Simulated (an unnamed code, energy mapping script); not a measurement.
# GdMg: energy mapping under PBE+U (6 eV)

Aim: the exchange couplings of GdMg from the energies of a few collinear orders, and the ordering temperature that they give.

Main program and level: unnamed code; PBE with U = 6 eV on Gd f, ortho-atomic projectors; plane waves, U on orthogonalised atomic orbitals unless named otherwise, collinear spin, no spin–orbit coupling.

## Step 1: Set-up

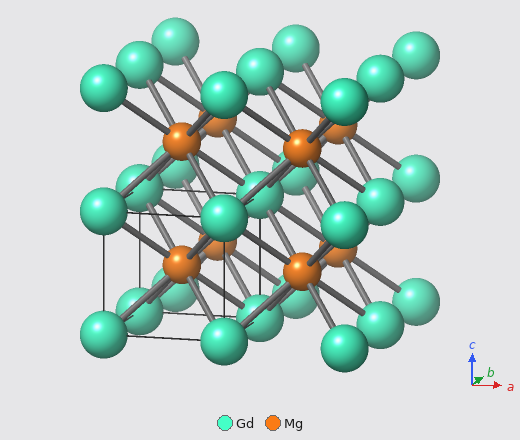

The cell as given, slightly off an axis (gadolinium teal, magnesium orange). 2×2×2 cells are drawn. Some periodic images of atoms are drawn too.

Structure file:

```cif
data_structure
_symmetry_space_group_name_H-M 'P 1'
_symmetry_Int_Tables_number 1
_cell_length_a 3.8240
_cell_length_b 3.8240
_cell_length_c 3.8240
_cell_angle_alpha 90.000
_cell_angle_beta 90.000
_cell_angle_gamma 90.000
_cell_volume 55.92
loop_
_atom_site_label
_atom_site_type_symbol
_atom_site_fract_x
_atom_site_fract_y
_atom_site_fract_z
_atom_site_occupancy
Gd1 Gd 0.00000 0.00000 0.00000 1
Mg2 Mg 0.50000 0.50000 0.50000 1
```

A Hubbard U penalises fractional filling of the shell. It raises the cost of virtual hops to the neighbours, so couplings that rest on such hops usually weaken.

## Step 2: A first run with parallel moments

One run in the crystal's own cell, under PBE with U = 5.4 eV on Gd f, ortho-atomic projectors, shows which elements keep a moment. Transition or f elements with 0.3 μB or more enter the spin model; moments induced on other atoms do not.

The input, input.yaml:

```yaml
crystal:
  lattice:
    - [3.824, 0.0, 0.0]
    - [0.0, 3.824, 0.0]
    - [0.0, 0.0, 3.824]
  atoms:
    - { symbol: Gd, position: [0.0, 0.0, 0.0], spin: 7.0 }
    - { symbol: Mg, position: [0.5, 0.5, 0.5] }
magnetization:
  spin_polarized: true
kpoints:
  mp_grid: { grid: [10, 10, 10] }
hamiltonian:
  xc: pbe
  hubbard:
    sites: [{ species: Gd, l: f, u_eff: 5.4 }]
    projectors: ortho-atomic
scf:
  occupations: { method: fermi_dirac, width: 0.1 }
output:
  eigenvalues: true
```

The run is started by

```sh
$ dft run input.yaml --threads 4 --pin off --max-ram 8192MiB --backend cpu --events-out ev --progress --plain --runs-dir out
```

Numbers of over 12 decimals in the logs are rounded to 6 here.

The program printed:

```text
Engine: dft, aarch64-unknown-linux-gnu
Pseudopotentials: kind: paw
Pseudopotential: Gd, paw, valence charge 18, recommended cutoff 420 eV (normal), Gd.paw
Pseudopotential: Mg, paw, valence charge 10, recommended cutoff 420 eV (normal), Mg.paw
Functional definition: PBE
  parameter kappa = 0.804
  parameter beta = 0.066725
  exchange = pbe_x(kappa = kappa, mu = beta*pi^2/3)
  correlation = pbe_c(beta = beta)
Crystal: 2 atoms, lattice volume = 55.918 Å³
Basis set: ecut = 420 eV, 1045 PW (Γ)
Bands: 22, of which v1, the nominal top of the filled ones, is band 14 counted from 1 (13 counted from 0)
Symmetry: 48 space group operations
Space group: Pm-3m (ITA 221), of the structure as read, at distance tolerance 3.8e-5 Å
Magnetic group: BNS 221.92 (UNI 1594), of the structure as read, at distance tolerance 3.8e-5 Å
k-points: 56 of 1000
Non-local potential: Gd, projectors of the file, l = 0: 3, l = 1: 2, l = 2: 2, l = 3: 3
Non-local potential: Mg, projectors of the file, l = 0: 3, l = 1: 2, l = 2: 1
PAW form: soft (Blöchl's): semilocal exchange-correlation on the pseudo side does not see the compensation charge
PAW one-centre angular grid: Gd, 590 points (default); XC on 64 Gauss nodes
PAW one-centre angular grid: Mg, 110 points (default); XC on 64 Gauss nodes
Initial density: superposition of atomic densities (chi_scale 0.1, normalization cell)
Starting moments: Σ|m| = 7 μB on 1 of 2 sites
Initial wavefunctions: pseudopotential atomic-orbital guess
Functional: x = pbe(κ = 0.804, μ = 0.219515), c = pbe(β = 0.066725)
iter 1 solved again at ethr=2.06e-3 eV; its pass at ethr=3.10e-3 eV (dr2=5.77e-1 eV) is discarded
SCF iter   1: F=—  HF=-11255.129598 eV  |F-HF|=—  |Δ(HF+E_count)|=         —  Δρ=3.80e-2 (↑1.03e-2 ↓3.80e-2)  dr2=5.75e-1  dr2_m=2.63e-1  M=7.413 μB ∫|m|=7.413 μB  β_m=0.30  ethr=2.06e-3  ⟨swp⟩=1.0  Hψ=13625  notcnv=0
Mixer restart at iter 1: flushing history
preconditioner: auto → Kerker (q_TF=auto, 2.431 Å⁻¹)  [metal: Δε(μ)=0.011 eV  Ē_g=8.113 eV  σ=0.100 eV  W_gap=0.03  n_scr=18 (ndim 8)  ℏωp=17.2 eV  f_vac=0.000  D(μ)=2.57/eV (n_scr^D=26)]
spin=Collinear: Kerker preconditioning applied to the charge; magnetization (m = ρ↑ − ρ↓) channel mixes plain (no charge-response kernel on spin).
SCF iter   2: F=—  HF=-11255.465145 eV  |F-HF|=—  |Δ(HF+E_count)|=   3.36e-1  Δρ=3.19e-2 (↑9.87e-3 ↓3.19e-2)  dr2=3.89e-1  dr2_m=1.99e-1  M=7.496 μB ∫|m|=7.496 μB  β_m=0.39  ethr=2.06e-3  ⟨swp⟩=2.5  Hψ=3550  notcnv=0
SCF iter   3: F=—  HF=-11256.133487 eV  |F-HF|=—  |Δ(HF+E_count)|=   6.68e-1  Δρ=8.57e-3 (↑3.23e-3 ↓8.57e-3)  dr2=6.94e-2  dr2_m=7.43e-3  M=7.693 μB ∫|m|=7.693 μB  β_m=0.51  ethr=1.39e-3  ⟨swp⟩=2.9  Hψ=5167  notcnv=0
[...]
SCF iter   7: F=—  HF=-11256.140167 eV  |F-HF|=—  |Δ(HF+E_count)|=   3.26e-4  Δρ=1.53e-4 (↑1.11e-4 ↓1.53e-4)  dr2=3.84e-5  dr2_m=1.90e-6  M=7.786 μB ∫|m|=7.787 μB  β_m=0.95  ethr=3.48e-6  ⟨swp⟩=2.0  Hψ=4134  notcnv=0
SCF iter   8: F=—  HF=-11256.140165 eV  |F-HF|=—  |Δ(HF+E_count)|=   2.01e-6  Δρ=2.30e-5 (↑1.44e-5 ↓2.30e-5)  dr2=1.04e-6  dr2_m=5.06e-8  M=7.788 μB ∫|m|=7.789 μB  β_m=0.98  ethr=1.37e-7  ⟨swp⟩=2.0  Hψ=3787  notcnv=0
SCF iter   9: F=—  HF=-11256.140166 eV  |F-HF|=—  |Δ(HF+E_count)|=   1.13e-7  Δρ=1.83e-5 (↑7.26e-6 ↓1.83e-5)  dr2=1.85e-7  dr2_m=5.42e-8  M=7.788 μB ∫|m|=7.789 μB  β_m=0.97  ethr=3.72e-9  ⟨swp⟩=2.0  Hψ=4023  notcnv=0
SCF iter  10: F=—  HF=-11256.140166 eV  |F-HF|=—  |Δ(HF+E_count)|=   3.86e-7  Δρ=3.11e-6 (↑3.11e-6 ↓2.49e-6)  dr2=4.91e-9  dr2_m=2.95e-9  M=7.787 μB ∫|m|=7.789 μB  β_m=0.99  ethr=6.59e-10  ⟨swp⟩=2.0  Hψ=4063  notcnv=0
SCF iter  11: F=-11256.140166 eV  HF=-11256.140166 eV  |F-HF|=2.84e-10  |Δ(HF+E_count)|=   1.45e-8  Δρ=1.13e-6 (↑1.13e-6 ↓7.01e-7)  dr2=1.13e-9  dr2_m=2.62e-10  M=7.787 μB ∫|m|=7.789 μB  ethr=1.75e-11  ⟨swp⟩=1.1  Hψ=7095  notcnv=0
SCF 1 converged in 11 iterations: F = -11256.140166 eV  dr2 = 1.13e-9
[...]
the search or the solves at the SCF's close seem to have found levels that the self-consistency loop had missed (the run counts 1). By its estimate they hold under 1e-12 electrons; where the run keeps them, the occupations were computed again with them
SCF converged after 11 iterations
Magnetization: 7.7874 μB (17.8937 up, 10.1063 down)
Absolute magnetization: 7.7897 μB (∫|ρ↑−ρ↓|, with the PAW one-centre terms)
Spin contamination: 0.0147 ħ² per cell (⟨S²⟩ above its minimum at these occupations)
Per-site moments (μB) at R_I (Å): [(7.349939, 1.366068), (0.045130, 1.366068)]
Free energy (F): -11256.140166 eV
Harris-Foulkes:  -11256.140166 eV  (|F-HF|=2.84e-10)
Internal energy: -11256.087913 eV  (E = F + TS)
E sigma→0 (E₀):  -11256.114040 eV
Entropy (-TS):   -0.052253 eV (-26.126 meV/atom)
Fermi energy:    9.491655 eV
--- Per-component energies (eV) ---
  E_band       = -423.393821
  E_kinetic    = 479.428536
  E_local      = -3765.630099  (includes V_loc(G=0)·N_el)
  E_nonlocal   = 380.087324
  E_hartree    = 1460.362601
  E_xc         = -262.460873
  E_vxc        = -290.519177  (∫ρ·V_xc dr)
  E_hubbard    = 0.041807  (on-site DFT+U / exact-exchange correction)
  E_vhub       = -18.822896  (the Hubbard potential's part of the band-sum identity)
  E_paw        = -6739.325327  (= ΣΔE_a)
  E_vpaw       = -128.664202  (= ΣTr[D̂ρ^β])
  E_aug_tail   = -0.000001  (compensation charges beyond the density's cutoff)
  E_ewald      = -2808.591882
  E_smearing   = -0.052253  (= −TS)
  E_closure    = -0.000000  (closes the sum)
  Σ components = -11256.140166   (vs F -11256.140166, Δ=0.00e0)
--- Band table (eV; the first three rows and the last of 112) ---
  k-point 0 ↑: bands = [... 10 lower, 1.3210, 1.3323, 1.3323, 1.3323, 1.3486, 3.6335, 8.6248, 8.6248, ... 4 higher]
  k-point 1 ↑: bands = [... 10 lower, 1.3226, 1.3275, 1.3341, 1.3341, 1.3477, 3.7659, 8.6467, 8.6823, ... 4 higher]
  k-point 2 ↑: bands = [... 10 lower, 1.3250, 1.3250, 1.3404, 1.3404, 1.3454, 4.1492, 8.5823, 8.8421, ... 4 higher]
  k-point 55 ↓: bands = [... 10 lower, 8.3792, 10.8176, 12.0382, 12.0382, 12.0382, 12.1046, 12.1046, 12.1046, ... 4 higher]
Occupation matrices written to <dir>
```

Wall time 3.7 s (4 threads of Arm Neoverse V1, shared host); peak memory 0.48 GiB; 13 s of CPU time.

Spin moment in the sphere by atom:

```
atom  spin moment in the sphere (μB)
 Gd1                            7.35
 Mg2                            0.05
```

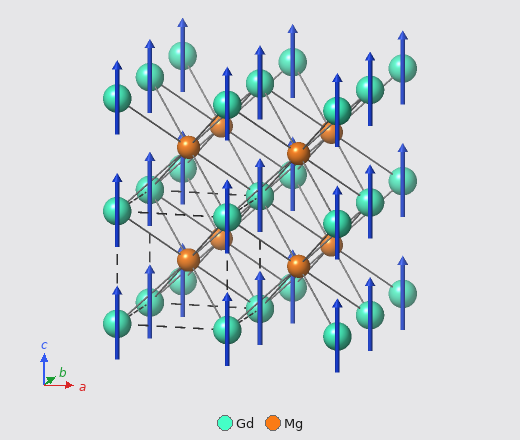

Spin moment in the sphere as arrows, the longest 7.35 μB. Up and down stand for the sign. Arrows give size and sign along the axis of quantisation, drawn up and down the page. 2×2×2 cells are drawn. Some periodic images of atoms are drawn too.

The run ends ferromagnetic; Gd carries the moments.

## Step 3: One set of occupation matrices for all orders

A corrected shell can settle in several orbital fillings. One parallel run, with an occupation width a fifth wider than the orders use, therefore is to supply the occupation matrices. All orders start from them.

input.yaml, the sections that differ from step 2:

```yaml
hamiltonian:
  xc: pbe
  hubbard:
    sites: [{ species: Gd, l: f, u_eff: 6.0 }]
    projectors: ortho-atomic
scf:
  occupations: { method: fermi_dirac, width: 0.12 }
# crystal, magnetization, kpoints, output: as in step 2
```

The program printed:

```text
[...]
Crystal: 2 atoms, lattice volume = 55.918 Å³
Basis set: ecut = 420 eV, 1045 PW (Γ)
Bands: 22, of which v1, the nominal top of the filled ones, is band 14 counted from 1 (13 counted from 0)
Symmetry: 48 space group operations
[...]
k-points: 56 of 1000
[...]
Starting moments: Σ|m| = 7 μB on 1 of 2 sites
[...]
SCF iter  11: F=-11256.147452 eV  HF=-11256.147452 eV  |F-HF|=2.51e-10  |Δ(HF+E_count)|=   1.27e-8  Δρ=1.01e-6 (↑1.01e-6 ↓6.32e-7)  dr2=8.86e-10  dr2_m=2.16e-10  M=7.767 μB ∫|m|=7.769 μB  ethr=1.44e-11  ⟨swp⟩=1.4  Hψ=7426  notcnv=0
SCF 1 converged in 11 iterations: F = -11256.147452 eV  dr2 = 8.86e-10
[...]
SCF converged after 11 iterations
Magnetization: 7.7674 μB (17.8837 up, 10.1163 down)
Absolute magnetization: 7.7699 μB (∫|ρ↑−ρ↓|, with the PAW one-centre terms)
[...]
Per-site moments (μB) at R_I (Å): [(7.343616, 1.366068), (0.042497, 1.366068)]
Free energy (F): -11256.147452 eV
[...]
Internal energy: -11256.069572 eV  (E = F + TS)
E sigma→0 (E₀):  -11256.108512 eV
Entropy (-TS):   -0.077881 eV (-38.940 meV/atom)
Fermi energy:    9.494614 eV
[...]
--- Band table (eV; the first three rows and the last of 112) ---
  k-point 0 ↑: bands = [... 10 lower, 1.0112, 1.0227, 1.0227, 1.0227, 1.0384, 3.6380, 8.6310, 8.6310, ... 4 higher]
  k-point 1 ↑: bands = [... 10 lower, 1.0127, 1.0180, 1.0246, 1.0246, 1.0375, 3.7703, 8.6528, 8.6884, ... 4 higher]
  k-point 2 ↑: bands = [... 10 lower, 1.0152, 1.0152, 1.0308, 1.0308, 1.0352, 4.1536, 8.5880, 8.8482, ... 4 higher]
  k-point 55 ↓: bands = [... 10 lower, 8.3751, 10.8959, 12.3209, 12.3209, 12.3209, 12.3944, 12.3944, 12.3944, ... 4 higher]
Occupation matrices written to <dir>
```

The job ended after 3.7 s (4 threads; peak memory 0.47 GiB; 13 s of CPU time).

Numbers from this step:

```
final state                       : ferromagnetic
electrons in the corrected shells : 7.001 e
largest moment                    : 7.344 μB
```

## Step 4: Run 1 (parallel; cell A, 4 atoms)

Each cell gets its own parallel run on the same mesh, so that most of the mesh error cancels in the differences.

The input, input.yaml:

```yaml
crystal:
  lattice:
    - [-3.824, 0.0, -3.824]
    - [0.0, -3.824, -3.824]
    - [-3.824, -3.824, 0.0]
  atoms:
    - { symbol: Gd, position: [0.5, 0.5, 0.5], spin: 7.0 }
    - { symbol: Gd, position: [0.0, 0.0, 0.0], spin: 7.0 }
    - { symbol: Mg, position: [0.25, 0.25, 0.25] }
    - { symbol: Mg, position: [0.75, 0.75, 0.75] }
magnetization:
  spin_polarized: true
kpoints:
  mp_grid: { grid: [9, 9, 9] }
hamiltonian:
  xc: pbe
  hubbard:
    sites:
      - { species: Gd, l: f, u_eff: 6.0 }
      - { site: 0, l: f, u_eff: 6.0, starting_ns: [{ spin: up, occupation_matrix: gd1_major }, { spin: down, occupation_matrix: gd1_minor }] }
      - { site: 1, l: f, u_eff: 6.0, starting_ns: [{ spin: up, occupation_matrix: gd1_major }, { spin: down, occupation_matrix: gd1_minor }] }
    projectors: ortho-atomic
    occupation_matrices:
      gd1_major:
        matrix:
          - [0.999, 0.0, 0.0, 0.0, 0.0, 0.0, 0.0]
          - [0.0, 0.999, 0.0, 0.0, 0.0, 0.0, 0.0]
          - [0.0, 0.0, 0.999, 0.0, 0.0, 0.0, 0.0]
          - [0.0, 0.0, 0.0, 0.999, 0.0, 0.0, 0.0]
          - [0.0, 0.0, 0.0, 0.0, 0.999, 0.0, 0.0]
          - [0.0, 0.0, 0.0, 0.0, 0.0, 0.999, 0.0]
          - [0.0, 0.0, 0.0, 0.0, 0.0, 0.0, 0.999]
      gd1_minor:
        matrix:
          - [0.001, 0.0, 0.0, 0.0, 0.0, 0.0, 0.0]
          - [0.0, 0.001, 0.0, 0.0, 0.0, 0.0, 0.0]
          - [0.0, 0.0, 0.001, 0.0, 0.0, 0.0, 0.0]
          - [0.0, 0.0, 0.0, 0.002, 0.0, 0.0, 0.0]
          - [0.0, 0.0, 0.0, 0.0, 0.001, 0.0, 0.0]
          - [0.0, 0.0, 0.0, 0.0, 0.0, 0.001, 0.0]
          - [0.0, 0.0, 0.0, 0.0, 0.0, 0.0, 0.001]
scf:
  occupations: { method: fermi_dirac, width: 0.1 }
output:
  eigenvalues: true
  write_density: true
  write_potential: true
  elf: true
  volumetric_format: npy
```

The program printed:

```text
Warning: crystal.symmetry: narrowed to the stabiliser of the occupation matrices — unitary ops 96 → 32; lowered by the specified shells (site 0, l: f), (site 1, l: f); largest admitted image defect 1.3e-15, smallest excluded 1.0e-3 — at a rounding scale rather than a splitting's, so precision (not physics) most likely lowered the group: (i) a fixed point transcribed at too few decimals — re-emit the block at full precision (to 7 decimals or more, rounded to nearest) from a symmetrised source (a converged report's `n_mat` / `n_mat_spinor`) (of a frozen-density pass: in the run whose state it reads); [rest of the remark cut]
[...]
Crystal: 4 atoms, lattice volume = 111.837 Å³
Basis set: ecut = 420 eV, 2133 PW (Γ)
Bands: 42, of which v1, the nominal top of the filled ones, is band 28 counted from 1 (27 counted from 0)
Symmetry: 32 space group operations
k-points: 75 of 729
[...]
Starting moments: Σ|m| = 14 μB on 2 of 4 sites
[...]
SCF iter   1: F=—  HF=-22512.736942 eV  |F-HF|=—  |Δ(HF+E_count)|=         —  Δρ=5.01e-2 (↑1.19e-2 ↓5.01e-2)  dr2=2.09e0  dr2_m=8.63e-1  M=14.794 μB ∫|m|=14.794 μB  β_m=1.00  ethr=3.10e-3  ⟨swp⟩=6.1  Hψ=24956  notcnv=0
[...]
SCF iter   6: F=—  HF=-22512.260447 eV  |F-HF|=—  |Δ(HF+E_count)|=   5.38e-4  Δρ=6.01e-4 (↑6.01e-4 ↓2.75e-4)  dr2=6.40e-4  dr2_m=4.91e-5  M=15.578 μB ∫|m|=15.581 μB  β_m=0.30  ethr=1.41e-5  ⟨swp⟩=2.1  Hψ=11623  notcnv=0  defer=120
[...]
spin-set hold released at iteration 6 (site moments contracting): the magnetisation degrees of freedom join the quasi-Newton model from the next iteration; the mixer history was flushed
SCF iter   7: F=—  HF=-22512.264830 eV  |F-HF|=—  |Δ(HF+E_count)|=   4.38e-3  Δρ=5.18e-4 (↑5.18e-4 ↓2.26e-4)  dr2=6.06e-4  dr2_m=3.16e-5  M=15.578 μB ∫|m|=15.581 μB  β_m=0.65  ethr=1.14e-6  ⟨swp⟩=2.0  Hψ=10483  notcnv=0  defer=120
[...]
SCF iter  12: F=-22512.270183 eV  HF=-22512.270183 eV  |F-HF|=1.93e-8  |Δ(HF+E_count)|=   9.59e-9  Δρ=2.45e-6 (↑2.14e-6 ↓2.45e-6)  dr2=4.08e-8  dr2_m=4.61e-10  M=15.575 μB ∫|m|=15.578 μB  ethr=1.79e-10  ⟨swp⟩=7.1  Hψ=18355  notcnv=0
SCF 1 converged in 12 iterations: F = -22512.270183 eV  dr2 = 4.08e-8
[...]
SCF converged after 12 iterations
Magnetization: 15.5750 μB (35.7875 up, 20.2125 down)
Absolute magnetization: 15.5795 μB (∫|ρ↑−ρ↓|, with the PAW one-centre terms)
[...]
Per-site moments (μB) at R_I (Å): [(7.350258, 1.366068), (7.350258, 1.366068), (0.045652, 1.366068), (0.045652, 1.366068)]
Free energy (F): -22512.270183 eV
[...]
Internal energy: -22512.164260 eV  (E = F + TS)
E sigma→0 (E₀):  -22512.217222 eV
Entropy (-TS):   -0.105924 eV (-26.481 meV/atom)
Fermi energy:    9.493449 eV
[...]
--- Specified on-site occupations, and those of the state reported ---
  electrons in the specified blocks: 14.0020 specified, 14.0020 found
  site 0 (l=f) ↓: largest change of an orbital's occupation 0.0007; electrons 0.0080 specified, 0.0075 found; spectral distance 0.0014
[...]
site 0 (l=f) ↑: largest change of an orbital's occupation 0.0001; electrons 6.9930 specified, 6.9935 found; spectral distance 0.0002
[...]
--- Band table (eV; the first three rows and the last of 150) ---
  k-point 0 ↑: bands = [... 24 lower, 1.0216, 1.0216, 1.0375, 1.0413, 1.0413, 1.0413, 3.6335, 7.8428, ... 10 higher]
  k-point 1 ↑: bands = [... 24 lower, 1.0213, 1.0213, 1.0367, 1.0394, 1.0394, 1.0404, 3.7563, 7.6900, ... 10 higher]
  k-point 2 ↑: bands = [... 24 lower, 1.0204, 1.0204, 1.0342, 1.0343, 1.0343, 1.0378, 4.1157, 7.3253, ... 10 higher]
  k-point 74 ↓: bands = [... 24 lower, 11.4520, 12.0648, 12.1259, 12.2259, 12.2887, 12.2926, 12.2952, 12.2958, ... 10 higher]
Occupation matrices written to <dir>
```

Elapsed: 16 s, on 4 threads; peak memory 0.86 GiB; 60 s of CPU time.

Spin moment in the sphere by atom:

```csv
atom,spin moment in the sphere (μB)
Gd1,7.35
Gd2,7.35
Mg3,0.05
Mg4,0.05
```

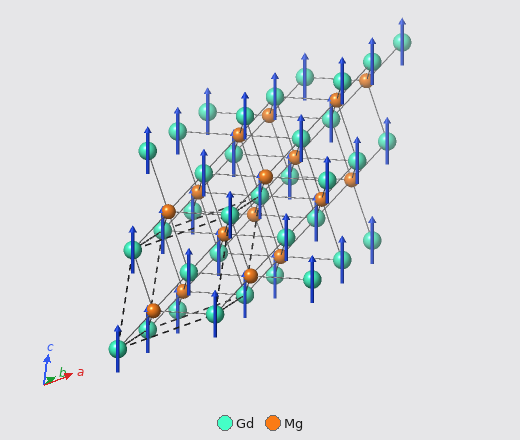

Spin moment in the sphere as arrows, the longest 7.35 μB. Up and down stand for the sign. Arrows give size and sign along the axis of quantisation, drawn up and down the page. 2×2×2 cells are drawn. Some periodic images of atoms are drawn too.

The run ends ferromagnetic.

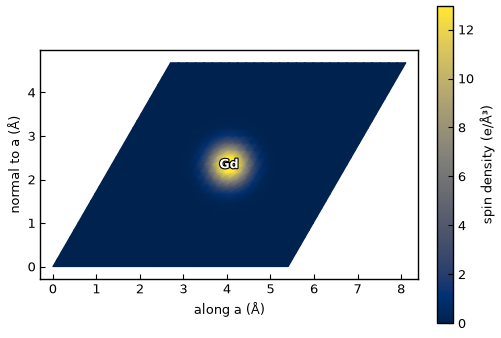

Spin density in the ac plane at fractional y = 0.000, with atoms of Gd within 0.2 Å of it. The map starts off the cell's origin, so that atoms lie inside it.

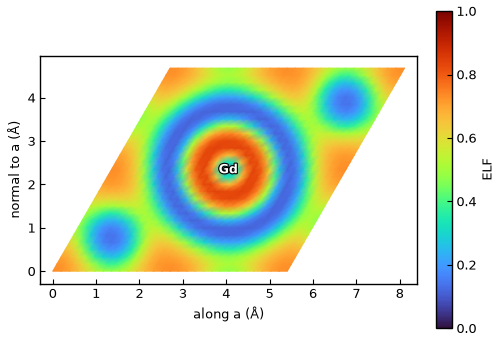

ELF in the ac plane at fractional y = 0.000, with atoms of Gd within 0.2 Å of it. It is the smooth field of the valence electrons, not physical close to the nuclei. The map starts off the cell's origin, so that atoms lie inside it.

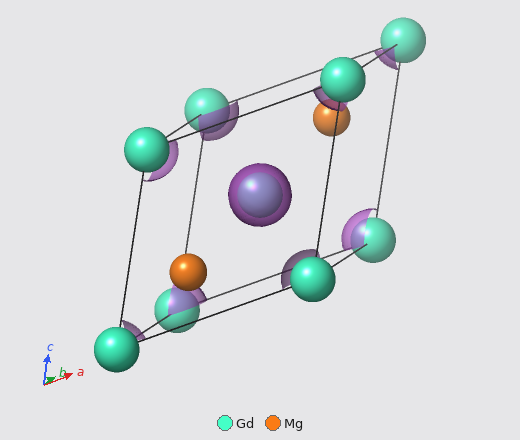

Surface of ELF = 0.76.

(Continued in part 2 of 3.)

[Logs and program files are shortened in this print: banners, set-up blocks, solver, clock and traceback lines can be left out without a mark of their own.]

[Logs are printed without paths, hosts, clocks, repeated set-up lines and the standing remarks that a program may print on its own settings, such as how far it seeks lower states.]

[Hosts, paths, dates, database ids (printed as entryN), source tags and the programs' standing remarks are cut or masked in the printed files.]

[Where a cell is said to come from a database of computed structures, the database is the Materials Project.]
